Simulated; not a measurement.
```
K Mg H
1.0
     0.00000    3.95778    0.00000
     0.00000    0.00000    3.95778
     3.95778    0.00000    0.00000
K Mg H
1 1 3
Direct
  0.00000 0.00000 0.01417
  0.50000 0.50000 0.47888
  0.50000 0.50000 0.98573
  0.00000 0.50000 0.48685
  0.50000 0.00000 0.48685
```

Space group P4mm; changed on purpose from its base cell (mode 4 frozen in at -0.085 Å, equal normal strain along x, y and z -0.0167); not relaxed (largest force 0.3 eV/Å).

The calculation used DFT PBE, scalar-relativistic, plane waves, PAW.

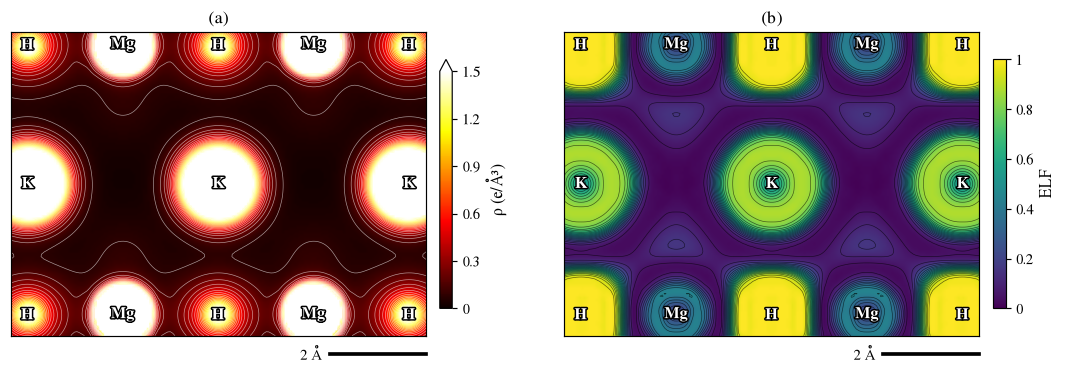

KMgH3. (a) valence charge density (pseudo); (b) electron localisation function on the (101) plane of the conventional cell.

The density is the valence pseudo-density of a PAW calculation; it isn't the true density close to the nuclei.

Interpret the plot.

Atoms in the plane: K, Mg and H. Mg–H (1.98 Å): ρ at the midpoint is about 0.19 e/Å³; the ELF climbs to about 1 towards the hydrogen: an ionic contact to a hydride ion. K–H (2.72 Å): ρ at the midpoint is about 0.09 e/Å³; the ELF climbs to about 1 towards the hydrogen: an ionic contact to a hydride ion. Mg–H (1.98 Å): ρ at the midpoint is about 0.19 e/Å³; the ELF climbs to about 1 towards the hydrogen (an ionic contact to a hydride ion). K–H (2.88 Å): ρ is about 0.07 e/Å³ halfway; the ELF climbs to about 1 towards the hydrogen (a hydride-like H with a filled shell, bound largely ionically). Between the atoms the lowest density in this plane is 0.02 e/Å³. The features right at K lie inside the PAW spheres, where the map follows smoothed inner orbitals and isn't to be read closely.

Metal or insulator at this level of theory?

It is gapped, with a Kohn–Sham gap of 2.6 eV on the k-point mesh, an upper bound to the gap of this method.

Cost: the PBE single point behind this (5 atoms in its input) took 22 s of wall time on one thread of Arm Neoverse N1, with a peak memory of 0.38 GiB. The command was `dft run input.yaml --threads 1 --pin off --max-ram 2048MiB --backend cpu --events-out ev --progress --plain --runs-dir out`. The host was shared with other jobs. The program was a development build.
